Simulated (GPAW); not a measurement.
# Near-edge structure at the Mo L₃ edge of Mo on a W site in AlWO4, part 3 of 3

Aim: near-edge spectra at the defect, next to it and farther off in Mo on a W site in AlWO4.

GPAW 26.7.0; X-ray absorption from dipole matrix elements to empty bands, plane-wave PAW LDA.

So far. Step 5 (Spectrum with XCH, Mo atom 1): Main maxima below 27 eV (height): 0.4 eV (3.67), 3.8 eV (4.12) and 18.4 eV (0.42). At an L edge the dipole rule selects empty d (and weakly s) states on the absorber, and the strong line at the onset measures the empty part of its d band.

### Step 7. Spectrum with XCH, O atom 17

The holes are 6.3 Å apart. The excited electron is kept in the cell, where it fills the lowest empty states and screens the hole. After the field has converged, empty bands are computed with the density fixed and the dipole matrix elements are summed.

The absorber has 1 Mo at 1.89 Å and 2 Al at 1.90 Å (distorted trigonal planar; 1.9 Å from the defect atom).

File xas.py:

```python
import numpy as np
from ase import Atoms
from ase.parallel import parprint, paropen
from gpaw import GPAW, PW, FermiDirac, Mixer, MixerDif, setup_paths
from gpaw.test import gen
setup_paths.insert(0, '.')
gen('O', name='fch1s', xcname='LDA', corehole=(1, 0, 1), write_xml=True)
from gpaw.mpi import world
world.barrier()

atoms = Atoms('MoW3Al4O16',
    cell=[[6.34346862, 0, 0],
     [0, -6.64345056, 0],
     [-3.17173431, 3.32172528, -5.64432692]],
    scaled_positions=[[0.8671812, 0.8670354, 0.7334287],
     [0.1333823, 0.1333112, 0.2649905],
     [0.3669629, 0.3665486, 0.7315573],
     [0.6350826, 0.6347434, 0.2689911],
     [0.5002153, 0.0001746, 0.9992867],
     [0.750529, 0.2496166, 0.4987676],
     [0.000455, 0.500018, 0.9988497],
     [0.2500927, 0.75063, 0.4994837],
     [0.501013, 0.6984623, 0.0002068],
     [0.7486384, 0.9682618, 0.4958291],
     [0.0013214, 0.2005727, 0.00116],
     [0.2511137, 0.4717264, 0.4996073],
     [0.5009143, 0.3027883, 0.0002648],
     [0.7480939, 0.5280134, 0.4958423],
     [0.0015035, 0.8017812, 0.0012024],
     [0.2504203, 0.0294746, 0.499556],
     [0.5772933, 0.8758721, 0.750015],
     [0.825429, 0.1247405, 0.2489923],
     [0.0755614, 0.3747706, 0.7486464],
     [0.3256152, 0.6250764, 0.2489912],
     [0.1739722, 0.875241, 0.7497849],
     [0.4252615, 0.1249189, 0.2489817],
     [0.6753463, 0.374744, 0.7488202],
     [0.9245048, 0.6249612, 0.2489071]],
    pbc=True)
atoms.calc = calc = GPAW(legacy_gpaw=True, mode=PW(450, force_complex_dtype=True), xc='LDA', setups={16: 'fch1s'},
    kpts={'size': (2, 2, 2), 'gamma': True}, occupations=FermiDirac(0.04),
    charge=-1, mixer=Mixer(0.1, 5, 50), maxiter=150,
    convergence={'density': 0.0001, 'eigenstates': 1e-6}, txt='scf.txt')
energy = atoms.get_potential_energy() + calc.get_reference_energy()
ef = calc.get_fermi_level()
out = dict(energy=energy, fermi=ef, forces=atoms.get_forces().tolist())
parprint(f'all-electron energy {energy:.4f} eV, Fermi level {ef:.4f} eV')
ev = np.array([[calc.get_eigenvalues(k, s) for k in range(len(calc.get_ibz_k_points()))] for s in range(calc.get_number_of_spins())])
out['homo'], out['lumo'], out['counts'] = ev[ev < ef].max(), ev[ev > ef].min(), sorted(set((ev < ef).sum((0, 2)).tolist()))
out['filled'] = (ev[:, 0] < ef).sum(1).tolist()

from ase.units import Ha
from gpaw.xas import dipole_matrix_elements
nb = int(calc.get_number_of_electrons() / 2) + 133
top, nb = nb, nb + 8 + nb // 12
nscf = calc.fixed_density(kpts={'size': (3, 3, 3), 'gamma': True}, nbands=nb,
    convergence={'bands': top, 'eigenstates': 5e-3}, maxiter=60, txt='nscf.txt')
cell = atoms.cell.array
ops = [cell.T @ U.T @ np.linalg.inv(cell.T) for U in nscf.wfs.kd.symmetry.op_scc]
filled = [82]  # bands filled in the ground state, by spin
E = np.arange(-6, 28, 0.1)
fwhm = np.interp(E, [4, 25], [0.9, 3.5])
Y, X, zero, highest = 0, 0, 1e9, 1e9
for spin in range(nscf.get_number_of_spins()):
    wfs = nscf.wfs
    mine = wfs.bd.get_slice()  # this rank's bands
    A = dipole_matrix_elements(wfs.setups[16])
    eps = np.zeros((wfs.kd.nibzkpts, nb))
    d = np.zeros((3, A.shape[1], wfs.kd.nibzkpts, nb), complex)
    for kpt in wfs.kpt_u:
        if kpt.s == spin and 16 in kpt.P_ani:
            eps[kpt.k, mine] = kpt.eps_n * Ha
            d[:, :, kpt.k, mine] = (kpt.weight * wfs.nspins / 2) ** 0.5 * np.inner(A, kpt.P_ani[16])
    world.sum(eps)
    world.sum(d)
    T = np.einsum('amkn,bmkn->abkn', d, d.conj()).real
    T = sum(np.einsum('ai,ijkn,bj->abkn', R, T, R) for R in ops) / len(ops)
    empty = np.ones_like(eps, bool) & (np.arange(nb) >= filled[spin])
    zero, highest = min(zero, eps[empty].min()), min(highest, eps[:, top - 1].min())
    lines = [(eps, T, empty)] if spin == 0 else lines + [(eps, T, empty)]
for eps, T, empty in lines:
    f = np.einsum('aakn->akn', T).reshape(3, -1)
    x = eps.ravel() - zero
    w = np.interp(x, E, fwhm) / 2.35482
    g = np.exp(-0.5 * ((E[:, None] - x) / w) ** 2) / (w * (2 * np.pi) ** 0.5)
    Y = Y + (f * empty.ravel()) @ g.T
    X = X + (f * ~empty.ravel()) @ g.T
out.update(E=E.round(2).tolist(), xas=Y.tolist(), xes=X.tolist(), zero=zero, valid=highest - zero, nk=len(eps), nb=nb)
for i in range(0, len(E), 10):
    parprint(f'{E[i]:7.2f}', *(f'{v:10.3e}' for v in Y[:, i]))
import json
with paropen('out.json', 'w') as f:
    json.dump(out, f)
```

Command:

```bash
$ OMP_NUM_THREADS=1 mpirun -n 4 gpaw python xas.py
```

Numbers of over 12 decimals in the logs are rounded to 6 here.

The log of the run:

```text
Input parameters:
  charge: -1
  convergence: {density: 0.0001,
                eigenstates: 1e-06}
  kpts: {gamma: True,
         size: (2, 2, 2)}
  maxiter: 150
  mixer: {backend: pulay,
          beta: 0.1,
          method: separate,
          nmaxold: 5,
          weight: 50}
  mode: {ecut: 450.000000,
         force_complex_dtype: True,
         name: pw}
  occupations: {fixmagmom: False,
[...]
*p    :    -0.067100
*d    :     0.000000
--------------------------------

Diagonalizing with gridspacing h=0.050

state   all-electron     PAW
-------------------------------
2s:      -1.594915    -1.596334
2p:      -1.067100    -1.073375
*d:                   -0.060686
*f:                   -0.013559
-------------------------------
all-electron energy -1484003.6703 eV, Fermi level 8.6469 eV
[...]
26.00  3.921e-05  6.408e-05  6.986e-05
  27.00  3.510e-05  6.173e-05  6.124e-05
[key lines of the parts left out:]
Converged after 15 iterations.
Dipole moment: (-1.309405, -0.082068, 0.422637) |e|*Ang
Free energy:   -226.013316
Fermi level: 8.64690
```

It took 2.4 min on 4 MPI ranks of AMD EPYC 7R43, shared host; peak memory 0.55 GiB.

The O K spectrum, O atom 17, excited-electron core hole (neutral cell) (energy from the bottom of the conduction band, which holds the excited electron; intensity scaled to a mean of 1 over the first 20 eV):

```csv
E (eV),isotropic,ε ∥ x,ε ∥ y,ε ∥ z
-2.0,0.00,0.00,0.00,0.00
-0.5,0.10,0.01,0.10,0.18
1.0,0.54,0.06,0.92,0.64
2.5,0.10,0.10,0.10,0.09
4.0,0.57,1.61,0.04,0.06
5.5,1.02,1.42,0.61,1.04
7.0,1.26,0.82,0.37,2.58
8.5,2.49,2.45,2.03,2.99
10.0,2.46,3.48,2.33,1.56
11.5,1.73,1.45,1.70,2.03
13.0,0.96,1.18,0.76,0.94
14.5,0.61,1.01,0.42,0.40
16.0,0.35,0.55,0.32,0.19
17.5,0.31,0.31,0.40,0.21
19.0,0.47,0.37,0.57,0.45
20.5,0.61,0.44,0.70,0.70
22.0,0.64,0.48,0.62,0.80
23.5,0.74,0.58,0.71,0.94
25.0,0.90,0.65,0.94,1.13
26.5,0.89,0.60,1.02,1.06
```

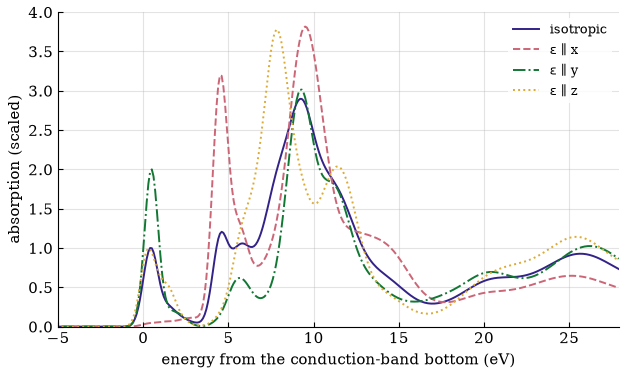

The O K edge, O atom 17, excited-electron core hole (neutral cell): main maxima at 0.4, 4.6 and 9.2 eV.

Main maxima below 24 eV (height): 0.4 eV (1.00), 4.6 eV (1.21) and 9.2 eV (2.90). A K edge sees empty p states; the first features are O p mixed into the empty d states of the Mo neighbours, and the broad ones above probably into the cations' higher empty bands.

The total-energy difference is 534.82 eV. One term is added: -8.83 eV, since the hole is spin-paired here and a spin-polarised one costs that much less in the free atom (computed apart). The photon energy is then 525.99 eV. The functional leaves an error in such absolute values: in the free atom LDA prices this hole 4.1 eV below PBE (computed apart), and PBE is itself good to a few eV.

### Step 8. Spectrum with XCH, O atom 20

The holes are 6.3 Å apart. The excited electron is kept in the cell, where it fills the lowest empty states and screens the hole. After the field has converged, empty bands are computed with the density fixed and the dipole matrix elements are summed.

The absorber has 2 Al at 1.90 Å and 1 W at 1.90 Å (distorted trigonal planar; 3.3 Å from the defect atom).

xas.py, as its differences from that of step 7:

```diff
@@ -39,3 +39,3 @@
     pbc=True)
-atoms.calc = calc = GPAW(legacy_gpaw=True, mode=PW(450, force_complex_dtype=True), xc='LDA', setups={16: 'fch1s'},
+atoms.calc = calc = GPAW(legacy_gpaw=True, mode=PW(450, force_complex_dtype=True), xc='LDA', setups={19: 'fch1s'},
     kpts={'size': (2, 2, 2), 'gamma': True}, occupations=FermiDirac(0.04),
@@ -66,3 +66,3 @@
     mine = wfs.bd.get_slice()  # this rank's bands
-    A = dipole_matrix_elements(wfs.setups[16])
+    A = dipole_matrix_elements(wfs.setups[19])
     eps = np.zeros((wfs.kd.nibzkpts, nb))
@@ -70,5 +70,5 @@
     for kpt in wfs.kpt_u:
-        if kpt.s == spin and 16 in kpt.P_ani:
+        if kpt.s == spin and 19 in kpt.P_ani:
             eps[kpt.k, mine] = kpt.eps_n * Ha
-            d[:, :, kpt.k, mine] = (kpt.weight * wfs.nspins / 2) ** 0.5 * np.inner(A, kpt.P_ani[16])
+            d[:, :, kpt.k, mine] = (kpt.weight * wfs.nspins / 2) ** 0.5 * np.inner(A, kpt.P_ani[19])
     world.sum(eps)
```

The log of the run:

```text
Input parameters:
  charge: -1
  convergence: {density: 0.0001,
                eigenstates: 1e-06}
  kpts: {gamma: True,
         size: (2, 2, 2)}
  maxiter: 150
  mixer: {backend: pulay,
          beta: 0.1,
          method: separate,
          nmaxold: 5,
          weight: 50}
  mode: {ecut: 450.000000,
         force_complex_dtype: True,
         name: pw}
  occupations: {fixmagmom: False,
[...]
*p    :    -0.067100
*d    :     0.000000
--------------------------------

Diagonalizing with gridspacing h=0.050

state   all-electron     PAW
-------------------------------
2s:      -1.594915    -1.596334
2p:      -1.067100    -1.073375
*d:                   -0.060686
*f:                   -0.013559
-------------------------------
all-electron energy -1484003.4140 eV, Fermi level 8.7325 eV
[...]
26.00  3.773e-05  6.312e-05  7.041e-05
  27.00  3.345e-05  6.079e-05  6.108e-05
[key lines of the parts left out:]
Converged after 17 iterations.
Dipole moment: (-1.122909, -0.436632, 1.161446) |e|*Ang
Free energy:   -225.753588
Fermi level: 8.73246
```

Run time: 2.7 min. Hardware: 4 MPI ranks; peak memory 0.55 GiB.

The O K spectrum, O atom 20, excited-electron core hole (neutral cell) (energy from the bottom of the conduction band, which holds the excited electron; intensity scaled to a mean of 1 over the first 20 eV):

```
E (eV)  isotropic  ε ∥ x  ε ∥ y  ε ∥ z
  -2.0       0.00   0.00   0.00   0.00
  -0.5       0.04   0.00   0.03   0.09
   1.0       0.88   0.10   1.38   1.15
   2.5       0.09   0.07   0.14   0.06
   4.0       0.27   0.54   0.17   0.11
   5.5       1.33   2.59   0.36   1.05
   7.0       1.48   1.26   0.36   2.82
   8.5       2.58   2.67   2.24   2.82
  10.0       2.47   3.74   2.17   1.49
  11.5       1.70   1.65   1.60   1.85
  13.0       0.94   1.31   0.69   0.82
  14.5       0.50   0.72   0.40   0.38
  16.0       0.27   0.33   0.30   0.19
  17.5       0.28   0.24   0.40   0.20
  19.0       0.45   0.34   0.58   0.43
  20.5       0.58   0.41   0.65   0.67
  22.0       0.61   0.46   0.58   0.78
  23.5       0.73   0.56   0.69   0.94
  25.0       0.88   0.62   0.91   1.12
  26.5       0.86   0.56   0.98   1.03
```

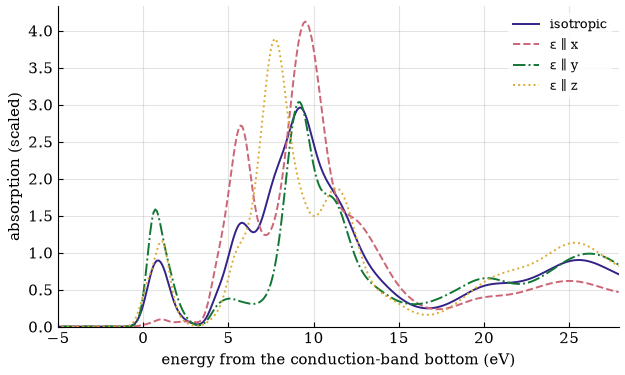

The O K edge, O atom 20, excited-electron core hole (neutral cell): main maxima at 0.9, 5.8 and 9.2 eV.

Main maxima below 24 eV (height): 0.9 eV (0.89), 5.8 eV (1.40) and 9.2 eV (2.96). A K edge sees empty p states; the first features are O p mixed into the empty d states of the W neighbours, and the broad ones above probably into the cations' higher empty bands.

The total-energy difference is 535.08 eV. With the free-atom term of -8.83 eV for this edge, the photon energy is 526.25 eV.

### Step 9. The sites side by side

```
atom                                                                               surroundings  onset shift (eV)  energy of the highest intensity below 24 eV
  17  1 Mo at 1.89 Å and 2 Al at 1.90 Å (distorted trigonal planar; 1.9 Å from the defect atom)             +0.00                                          9.2
  20   2 Al at 1.90 Å and 1 W at 1.90 Å (distorted trigonal planar; 3.3 Å from the defect atom)             +0.26                                          9.2
```

On one energy scale, from the first site's zero:

```csv
E (eV),atom 17,atom 20
-2.0,0.00,0.00
-1.0,0.00,0.00
0.0,0.60,0.13
1.0,0.54,0.88
2.0,0.18,0.38
3.0,0.06,0.06
4.0,0.57,0.14
5.0,1.05,0.74
6.0,1.05,1.40
7.0,1.26,1.33
8.0,2.12,2.07
9.0,2.84,2.77
10.0,2.46,2.69
11.0,1.91,1.99
12.0,1.48,1.59
13.0,0.96,1.06
14.0,0.69,0.68
15.0,0.52,0.45
16.0,0.35,0.30
17.0,0.29,0.25
18.0,0.34,0.30
19.0,0.47,0.41
20.0,0.58,0.53
21.0,0.63,0.58
22.0,0.64,0.60
23.0,0.69,0.65
24.0,0.80,0.76
25.0,0.90,0.87
26.0,0.92,0.90
27.0,0.84,0.83
```

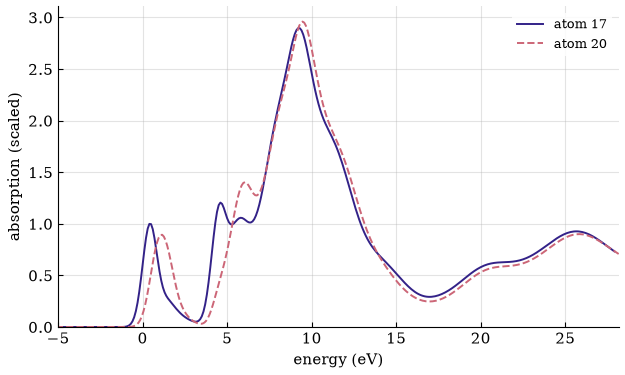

The sites' spectra.

### Step 10. Outcome

- absorber and edge: Mo L₃, atom 1 of the ground-state input (counted from 1)
- surroundings: 2 O at 1.89 Å, 2 O at 1.98 Å and 2 O at 2.01 Å (distorted octahedral; the defect atom itself)
- highest intensity below 24 eV: 3.8 eV above the zero, height 4.12

What this shows: The Mo L₃ edge of atom 1, with 2 O at 1.89 Å, 2 O at 1.98 Å and 2 O at 2.01 Å (distorted octahedral; the defect atom itself), has its highest intensity of the first 24 eV at 3.8 eV above the zero, 4.1 times the mean level of the first 20 eV (Gaussian full width 1.78 eV up to 4 eV, rising linearly to 3.5 eV at 25 eV). The O K spectra of the 2 sites differ in shape by up to 14 % r.m.s. after the best shift, and their zeros spread over 0.26 eV. At the Mo L₃ edge of atom 1 polarisation matters most near 0.4 eV, where the curves differ by 2.7 on this scale. Only the L₃ part is meant: spin–orbit coupling of the core level isn't computed and the L₂ copy isn't added. The script folds with a Gaussian, whereas the core hole's own line is a Lorentzian, so the onset is too steep and the first peak too high. In so small a cell the defects form an ordered array, and no site is far from one. The holes are only 6.3 Å apart, so the shape is probably not converged with cell size; no larger cell was run here. The mesh is coarse (0.38 Å⁻¹ between points), so small maxima may be mesh ripples.

[Banner, clock and machine lines of the logs are left out without a mark of their own.]

[Logs are printed without paths, hosts, clocks, repeated set-up lines and the standing remarks that a program may print on its own settings, such as how far it seeks lower states.]

[Hosts, paths, dates, database ids (printed as entryN), source tags and the programs' standing remarks are cut or masked in the printed files.]

[Lists of maxima count a maximum above −3 eV only where it reaches 4 % of the highest in the window and stands out from its surroundings by 2 % of it (1.5 % where it reaches 55 %); shoulders and weaker maxima are passed over, and of the rest the first, up to two pre-edge ones and the few strongest are named.]
